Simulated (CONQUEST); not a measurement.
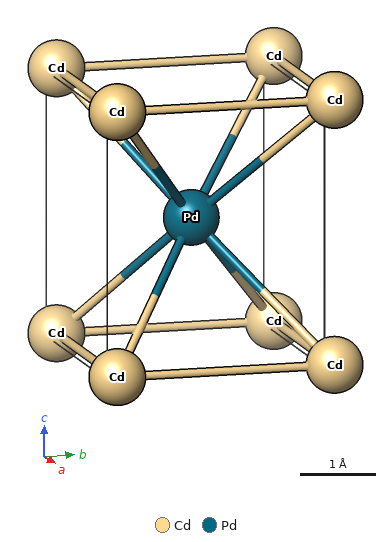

The structure (ball-and-stick view of the cell of the calculation, seen slightly off an axis). Near neighbours in the crystal (not all of them lie inside the picture): Cd has 4 Cd at 3.03 Å and 8 Pd at 2.76 to 2.86 Å; Pd has 8 Cd at 2.76 to 2.86 Å and 4 Pd at 3.03 Å.

# Run report: CdPd, single-point calculation (part 1 of 2)

- system: CdPd (P1, 2 atoms in the cell)
- method: Kohn-Sham DFT of a periodic cell, PBE, PseudoDojo NC PBEsol, spin-polarised (CONQUEST 1.3)

The structure derives from an entry of the Crystallography Open Database. Some settings of this run were made unusual or wrong on purpose.

**The input**
```
IO.Title CdPd
IO.Coordinates coords.dat
IO.FractionalAtomicCoords F
IO.Iprint 2
IO.Iprint_init 1
General.NumberOfSpecies 2
General.PseudopotentialType hamann
General.DistanceUnits A
General.FunctionalType 101
General.DifferentFunctional T
AtomMove.TypeOfRun static
AtomMove.FullStress T
Grid.GridCutoff 80
DM.SolutionMethod diagon
Diag.MPMesh T
Diag.GammaCentred T
Diag.MPMeshX 1
Diag.MPMeshY 1
Diag.MPMeshZ 1
Diag.kT 0.00367493
minE.SCTolerance 1e-6
SC.MaxIters 50
IO.AtomChargeOutput T
Spin.SpinPolarised T
Spin.FixSpin F
SC.LinearMixingFactor 0.3
SC.MaxPulay 8
%block ChemicalSpeciesLabel
1 112.410 Cd
2 106.420 Pd
%endblock
%block Cd
Atom.SpinNeUp 10.2500
Atom.SpinNeDn 9.7500
%endblock
%block Pd
Atom.SpinNeUp 9.0000
Atom.SpinNeDn 9.0000
%endblock
```

Hardware: 1 thread of Intel Xeon (Granite Rapids), 16 GiB of memory available, shared host.

Run as:
```bash
Conquest
```

**What the program printed**
```
Simulation cell dimensions:     3.0276 A  x     3.0276 A  x     3.6310 A

      Atomic coordinates (A )
         Atom         X         Y         Z  Species
            1    0.0331    0.2548    0.0703        1
            2    2.8437    3.0189    3.4751        2

         Monkhorst-Pack mesh:   1 x   1 x   1 gamma-centred
        This calculation includes non-local pseudopotentials,
         with a maximum core radius of      7.49289703

    Job title: CdPd
    Job to be run: static calculation

    Ground state search:
      Support functions represented with PAO basis
      1:1 PAO to SF mapping
      Spin-polarised electrons; population difference free
      Solving for the K matrix using diagonalisation
      Using Fermi-Dirac smearing

    Integration grid size:     24 x   24 x   32

    Integration grid spacing:  0.126 A  x 0.126 A  x 0.113 A

    Number of species:  2
    --------------------------------------------------------
    |   #  mass (au)  Charge (e)  SF Rad (A )  NSF  Label  |
    --------------------------------------------------------
    |   1    112.410      20.000        3.784   13  Cd     |
    |   2    106.420      18.000        4.163   13  Pd     |
    --------------------------------------------------------
          SCF tolerance:                 0.00000100
          SCF iterations:                50

    The functional used will be GGA PBE96

           radial cut-off to be used is taken to be max PAO cut-off radius for this species:    6.684721

           greatest ang. mom. for making density from PAOs:  2

           radial cut-off to be used is taken to be max PAO cut-off radius for this species:    7.492897

           greatest ang. mom. for making density from PAOs:  2
    Minimum blocs/proc is      288. Maximum blocs/proc is      288
    set_atom_dens: In set_atomic_density, electrons (spin=1):      19.250000000000
    set_atom_dens: In set_atomic_density, electrons (spin=2):      18.750000000000
 matrix_size & matrix_size_padH =           26          26

    Screened ion int: energy:    -255.674399813036 Ha

    new_SC_potl: Starting.  Tolerance:  0.10000E-05

    PulayMixSC: Starting Pulay mixing, A_up =  0.300 A_dn =  0.300
    PulayMixSC: Spin populations are to be relaxed.
          Harris-Foulkes Energy            :      -311.174205500925098 Ha
          (TS=0 as O(N) or entropic contribution is negligible)
          DFT Total Energy                 :      -311.029575601378838 Ha
          Total number of electrons        :        38.000000000000391
          Number of electrons spin up      :        19.250000000000036
          Number of electrons spin down    :        18.750000000000355
          Spin polarisation (NeUP - NeDN)  :         0.499999999999680
    PulayMixSC: Pulay iteration     1 residual:              0.47725E-02
          Harris-Foulkes Energy            :      -311.103972201839326 Ha
          (TS=0 as O(N) or entropic contribution is negligible)
          DFT Total Energy                 :      -311.049201489367192 Ha
          Total number of electrons        :        38.000001475584327
          Number of electrons spin up      :        19.175000774624426
          Number of electrons spin down    :        18.825000700959901
          Spin polarisation (NeUP - NeDN)  :         0.350000073664525
    PulayMixSC: Pulay iteration     2 residual:              0.31621E-02
          Harris-Foulkes Energy            :      -311.119034268538144 Ha
          GroundState Energy (E-(1/2)TS)   :      -311.120603298819958 Ha
          Free Energy (E-TS)               :      -311.122172329101772 Ha
          DFT Total Energy                 :      -310.562836870353181 Ha
          Total number of electrons        :        38.000005065952145
          Number of electrons spin up      :        19.031435020905612
          Number of electrons spin down    :        18.968570045046533
          Spin polarisation (NeUP - NeDN)  :         0.062864975859078
    PulayMixSC: Pulay iteration     3 residual:              0.10639E-01
          Harris-Foulkes Energy            :      -311.112226305509694 Ha
          GroundState Energy (E-(1/2)TS)   :      -311.113973165522452 Ha
          Free Energy (E-TS)               :      -311.115720025535268 Ha
          DFT Total Energy                 :      -310.572563222210192 Ha
          Total number of electrons        :        38.000005093222050
          Number of electrons spin up      :        19.033221266875103
          Number of electrons spin down    :        18.966783826346948
          Spin polarisation (NeUP - NeDN)  :         0.066437440528155
    PulayMixSC: Pulay iteration     4 residual:              0.10505E-01
          Harris-Foulkes Energy            :      -311.060157922403107 Ha
          GroundState Energy (E-(1/2)TS)   :      -311.065183907945027 Ha
          Free Energy (E-TS)               :      -311.070209893486947 Ha
          DFT Total Energy                 :      -311.008198527343211 Ha
          Total number of electrons        :        37.999995832183664
          Number of electrons spin up      :        19.029078596374106
          Number of electrons spin down    :        18.970917235809559
          Spin polarisation (NeUP - NeDN)  :         0.058161360564547
    PulayMixSC: Pulay iteration     5 residual:              0.31605E-02
          Harris-Foulkes Energy            :      -311.090363901820069 Ha
          (TS=0 as O(N) or entropic contribution is negligible)
          DFT Total Energy                 :      -311.053623926578666 Ha
          Total number of electrons        :        37.999987674669640
          Number of electrons spin up      :        19.037646487519581
          Number of electrons spin down    :        18.962341187150063
          Spin polarisation (NeUP - NeDN)  :         0.075305300369518
    PulayMixSC: Pulay iteration     6 residual:              0.27975E-02
          Harris-Foulkes Energy            :      -311.086260326899435 Ha
          (TS=0 as O(N) or entropic contribution is negligible)
          DFT Total Energy                 :      -311.054946172644918 Ha
          Total number of electrons        :        37.999989777329432
          Number of electrons spin up      :        19.022240546219908
          Number of electrons spin down    :        18.977749231109524
          Spin polarisation (NeUP - NeDN)  :         0.044491315110385
    PulayMixSC: Pulay iteration     7 residual:              0.26671E-02
          Harris-Foulkes Energy            :      -311.090230871697202 Ha
          (TS=0 as O(N) or entropic contribution is negligible)
          DFT Total Energy                 :      -311.053996944431447 Ha
          Total number of electrons        :        37.999994337962470
          Number of electrons spin up      :        19.009030382868286
          Number of electrons spin down    :        18.990963955094184
          Spin polarisation (NeUP - NeDN)  :         0.018066427774102
    PulayMixSC: Pulay iteration     8 residual:              0.28235E-02
          Harris-Foulkes Energy            :      -311.087846080799238 Ha
          (TS=0 as O(N) or entropic contribution is negligible)
          DFT Total Energy                 :      -311.054526350074809 Ha
          Total number of electrons        :        38.000000139120317
          Number of electrons spin up      :        19.004263500748628
          Number of electrons spin down    :        18.995736638371689
          Spin polarisation (NeUP - NeDN)  :         0.008526862376939
    PulayMixSC: Pulay iteration     9 residual:              0.26888E-02
          Harris-Foulkes Energy            :      -311.083268041419217 Ha
          (TS=0 as O(N) or entropic contribution is negligible)
          DFT Total Energy                 :      -311.055555607414760 Ha
          Total number of electrons        :        38.000007142552164
          Number of electrons spin up      :        19.000082570656552
          Number of electrons spin down    :        18.999924571895615
          Spin polarisation (NeUP - NeDN)  :         0.000157998760937
    PulayMixSC: Pulay iteration    10 residual:              0.24274E-02
          Harris-Foulkes Energy            :      -311.068688922100307 Ha
          GroundState Energy (E-(1/2)TS)   :      -311.069034282427140 Ha
          Free Energy (E-TS)               :      -311.069379642753972 Ha
          DFT Total Energy                 :      -311.059620944598691 Ha
          Total number of electrons        :        38.000011736868899
          Number of electrons spin up      :        19.000816146508146
          Number of electrons spin down    :        18.999195590360756
          Spin polarisation (NeUP - NeDN)  :         0.001620556147390
    PulayMixSC: Pulay iteration    11 residual:              0.13788E-02
          Harris-Foulkes Energy            :      -311.071285679391565 Ha
          GroundState Energy (E-(1/2)TS)   :      -311.071429802099033 Ha
          Free Energy (E-TS)               :      -311.071573924806501 Ha
          DFT Total Energy                 :      -311.058689274348637 Ha
          Total number of electrons        :        38.000010003616595
          Number of electrons spin up      :        19.001756448092891
          Number of electrons spin down    :        18.998253555523700
          Spin polarisation (NeUP - NeDN)  :         0.003502892569191
    PulayMixSC: Pulay iteration    12 residual:              0.16344E-02
          Harris-Foulkes Energy            :      -311.060061286139728 Ha
          GroundState Energy (E-(1/2)TS)   :      -311.063407568133186 Ha
          Free Energy (E-TS)               :      -311.066753850126702 Ha
          DFT Total Energy                 :      -311.056144853038290 Ha
          Total number of electrons        :        38.000007993568303
          Number of electrons spin up      :        19.003638127018835
          Number of electrons spin down    :        18.996369866549468
          Spin polarisation (NeUP - NeDN)  :         0.007268260469367
    PulayMixSC: Pulay iteration    13 residual:              0.93019E-03
          Harris-Foulkes Energy            :      -311.059791913748484 Ha
          GroundState Energy (E-(1/2)TS)   :      -311.063370786018822 Ha
          Free Energy (E-TS)               :      -311.066949658289218 Ha
          DFT Total Energy                 :      -311.053505095107369 Ha
          Total number of electrons        :        38.000007697386636
          Number of electrons spin up      :        19.002360752302728
          Number of electrons spin down    :        18.997646945083908
          Spin polarisation (NeUP - NeDN)  :         0.004713807218820
    PulayMixSC: Pulay iteration    14 residual:              0.11715E-02
    PulayMixSC: Pulay iteration is reset !!  at  14 th iteration
          Harris-Foulkes Energy            :      -311.063932599342593 Ha
          GroundState Energy (E-(1/2)TS)   :      -311.065327406861627 Ha
          Free Energy (E-TS)               :      -311.066722214380661 Ha
          DFT Total Energy                 :      -311.061995607709775 Ha
          Total number of electrons        :        38.000007691449888
          Number of electrons spin up      :        19.000065103002971
          Number of electrons spin down    :        18.999942588446917
          Spin polarisation (NeUP - NeDN)  :         0.000122514556054
    PulayMixSC: Pulay iteration    15 residual:              0.64437E-03
          Harris-Foulkes Energy            :      -311.062311172846307 Ha
          GroundState Energy (E-(1/2)TS)   :      -311.064351655943199 Ha
```

The PBE single point behind this needed 17 s (wall time) on one thread of Intel Xeon 6975P-C (Granite Rapids). The machine was shared with other jobs.
